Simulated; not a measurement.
## Run report: Ti24SeO29 (charge +1), single-point calculation (part 1 of 5)

- system: Ti24SeO29 (defect cell, 54 atoms in the cell, total charge +1)
- method: DFT PBE, scalar-relativistic, plane waves, PAW, spin-polarised

The structure derives from a Materials Project entry.

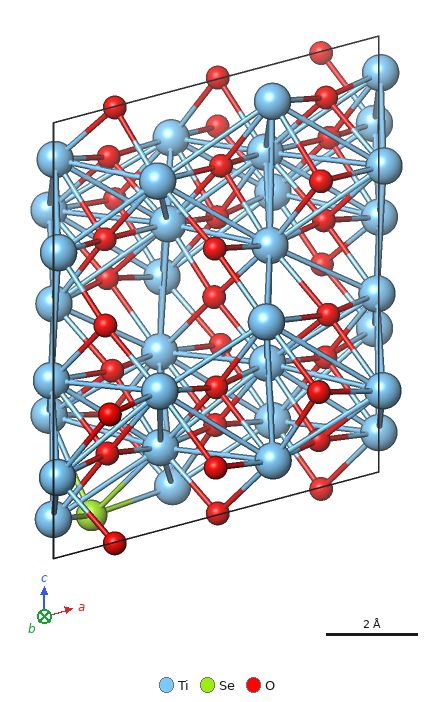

Fig. 1: The input geometry (ball-and-stick view of the cell of the calculation, along the b axis). An atom can appear more than once, as a periodic image.

Input:
```yaml
crystal:
  lattice:
    - [3.306168, -3.306168, -6.225856]
    - [-3.306168, 3.306168, -6.225856]
    - [6.612336, 6.612336, -4.150571]
  atoms:
    - { symbol: Ti, position: [0.6542651112, 0.0733346977, 0.4128451439] }
    - { symbol: Ti, position: [0.6730049857, 0.0550353366, 0.9152612305] }
    - { symbol: Ti, position: [0.9936916283, 0.404581282, 0.4099688322] }
    - { symbol: Ti, position: [1.0051756212, 0.3865327915, 0.9147532722] }
    - { symbol: Ti, position: [0.3260576231, 0.735165952, 0.4096024884] }
    - { symbol: Ti, position: [0.3615540268, 0.7127158464, 0.8936488575], spin: 0.2 }
    - { symbol: Ti, position: [0.9863012462, 0.7924038426, 0.3320340106], spin: 0.2 }
    - { symbol: Ti, position: [0.9861860379, 0.8141872937, 0.8023334134] }
    - { symbol: Ti, position: [0.3265651999, 0.129428644, 0.319156274] }
    - { symbol: Ti, position: [0.3197915201, 0.1506237819, 0.802694704] }
    - { symbol: Ti, position: [0.6568384905, 0.4616723841, 0.3182861358] }
    - { symbol: Ti, position: [0.6505543382, 0.4822819142, 0.8031741783] }
    - { symbol: Ti, position: [0.3287346611, 0.5425713298, 0.1895193256], spin: 0.2 }
    - { symbol: Ti, position: [0.3512785066, 0.5184887503, 0.6985515075] }
    - { symbol: Ti, position: [0.6731277065, 0.8644329282, 0.1825836414] }
    - { symbol: Ti, position: [0.674223982, 0.8451788611, 0.7068971997] }
    - { symbol: Ti, position: [0.0122234931, 0.2055126221, 0.1838187052] }
    - { symbol: Ti, position: [0.015393654, 0.1828742348, 0.6989146741] }
    - { symbol: Ti, position: [0.6746491727, 0.2635350113, 0.0903907845] }
    - { symbol: Ti, position: [0.6649545913, 0.2738466911, 0.5863905849] }
    - { symbol: Ti, position: [-0.0003958855, 0.5732315809, 0.0904096101], spin: 0.2 }
    - { symbol: Ti, position: [0.0013184513, 0.6069150376, 0.5844012536] }
    - { symbol: Ti, position: [0.3656711408, 0.9402872311, 0.0926769406], spin: 0.2 }
    - { symbol: Ti, position: [0.3332062068, 0.9440492321, 0.580406147] }
    - { symbol: Se, position: [0.1168209675, 0.8325021477, 0.0760394603], spin: 0.2 }
    - { symbol: O, position: [0.164819853, 0.7599041272, 0.6106695163] }
    - { symbol: O, position: [0.4982197525, 0.1122107495, 0.109663561] }
    - { symbol: O, position: [0.4954545227, 0.0924957758, 0.6127230839] }
    - { symbol: O, position: [0.8148957965, 0.4269834173, 0.1098228072] }
    - { symbol: O, position: [0.830800569, 0.4254715754, 0.6108472332] }
    - { symbol: O, position: [0.815207515, 0.0387654789, 0.2198482599] }
    - { symbol: O, position: [0.8219359192, 0.040780991, 0.7023131386] }
    - { symbol: O, position: [0.1655074414, 0.3644494018, 0.2082291663] }
    - { symbol: O, position: [0.15740353, 0.3755725261, 0.7014521489] }
    - { symbol: O, position: [0.4967244603, 0.6955219372, 0.207794884] }
    - { symbol: O, position: [0.5026397478, 0.7050209612, 0.6834515361] }
    - { symbol: O, position: [0.4999957645, 0.3044039688, 0.2935128273] }
    - { symbol: O, position: [0.5148070133, 0.289096838, 0.7987780705] }
    - { symbol: O, position: [0.8353518133, 0.6284102888, 0.2956620444] }
    - { symbol: O, position: [0.8473256612, 0.6217433523, 0.7969836401] }
    - { symbol: O, position: [0.1730672752, 0.9685366012, 0.2964317684] }
    - { symbol: O, position: [0.1884653478, 0.9553836659, 0.7872806575] }
    - { symbol: O, position: [0.1805612361, 0.5584703606, 0.3952772026] }
    - { symbol: O, position: [0.1695066984, 0.5706503023, 0.8880714657] }
    - { symbol: O, position: [0.5135592708, 0.8957051004, 0.3884528366] }
    - { symbol: O, position: [0.5041383262, 0.9085202443, 0.8913964016] }
    - { symbol: O, position: [0.8437493701, 0.2319342568, 0.3917678443] }
    - { symbol: O, position: [0.8379027997, 0.2384195567, 0.8910119978] }
    - { symbol: O, position: [0.5046910822, 0.4941310902, 0.0033504114] }
    - { symbol: O, position: [0.4936541576, 0.5010185644, 0.5018963423] }
    - { symbol: O, position: [0.8224199167, 0.8123393695, -0.0037329469] }
    - { symbol: O, position: [0.8247110648, 0.8410618198, 0.5109746135] }
    - { symbol: O, position: [0.1881555486, 0.1779469106, -0.0022919309] }
    - { symbol: O, position: [0.159215544, 0.1716206068, 0.5031831673] }
magnetization:
  spin_polarized: true
total_charge: 1
basis:
  ecutwfc: 420
  fft_grid_basis: typed
kpoints:
  mp_grid: { grid: [2, 2, 1] }
hamiltonian:
  xc: pbe
  pseudopotentials: { kind: paw }
scf:
  occupations: { method: gaussian, width: 0.05 }
output:
  forces: true
  stress: false
  eigenvalues: true
  bader: true
  write_density: true
  volumetric_format: npy
  populations: true
```

Machine: 8 threads of Intel Xeon (Sapphire Rapids), 32 GiB of memory available, shared host.

Launch command:
```bash
dft run input.yaml --threads 8 --pin off --max-ram 16384MiB --backend cpu --events-out ev --progress --plain --runs-dir out
```

Log:
```
Engine: dft, x86_64-unknown-linux-gnu
Pseudopotentials: kind: paw
Pseudopotential: Ti, paw, valence charge 12, recommended cutoff 420 eV (normal), Ti.paw
Pseudopotential: Se, paw, valence charge 16, recommended cutoff 420 eV (normal), Se.paw
Pseudopotential: O, paw, valence charge 6, recommended cutoff 420 eV (normal), O.paw
Functional definition: PBE
  parameter kappa = 0.804
  parameter beta = 0.06672455060314922
  exchange = pbe_x(kappa = kappa, mu = beta*pi^2/3)
  correlation = pbe_c(beta = beta)
Crystal: 54 atoms, lattice volume = 544.426 Å³
Basis set: ecut = 420 eV, 10611 PW (Γ), exchange–correlation on 108×108×144 points (8 copies of the dense FFT grid, shifted against one another)
Bands: 294, of which v1, the nominal top of the filled ones, is band 239 counted from 1 (238 counted from 0)
Symmetry: 1 space group operations
Space group: P1 (ITA 1), of the structure as read, at distance tolerance 8.2e-5 Å
Magnetic group: BNS 1.1 (UNI 1), of the structure as read, at distance tolerance 8.2e-5 Å
k-points: 4
Non-local potential: Ti, projectors of the file, l = 0: 3, l = 1: 2, l = 2: 3, l = 3: 1
Non-local potential: Se, projectors of the file, l = 0: 2, l = 1: 2, l = 2: 3, l = 3: 1
Non-local potential: O, projectors of the file, l = 0: 2, l = 1: 2, l = 2: 1
PAW form: soft (Blöchl's): semilocal exchange-correlation on the pseudo side does not see the compensation charge
PAW one-centre angular grid: Ti, 590 points (default); XC on 64 Gauss nodes
PAW one-centre angular grid: Se, 590 points (default); XC on 64 Gauss nodes
PAW one-centre angular grid: O, 110 points (default); XC on 64 Gauss nodes
Initial density: superposition of atomic densities (chi_scale 0.1, normalization cell, long waves kept (reshape's long-wave potential 0.25 eV rms))
Starting moments: Σ|m| = 1.2 μB on 6 of 54 sites
Initial wavefunctions: pseudopotential atomic-orbital guess
Functional: x = pbe(κ = 0.804, μ = 0.2195149727645171), c = pbe(β = 0.06672455060314922)
```

Run time: the run behind this (54 atoms in its input) took 6.5 min (wall time) on 8 threads of Intel Xeon Platinum 8488C (Sapphire Rapids). The machine was shared, and the program was a development build.
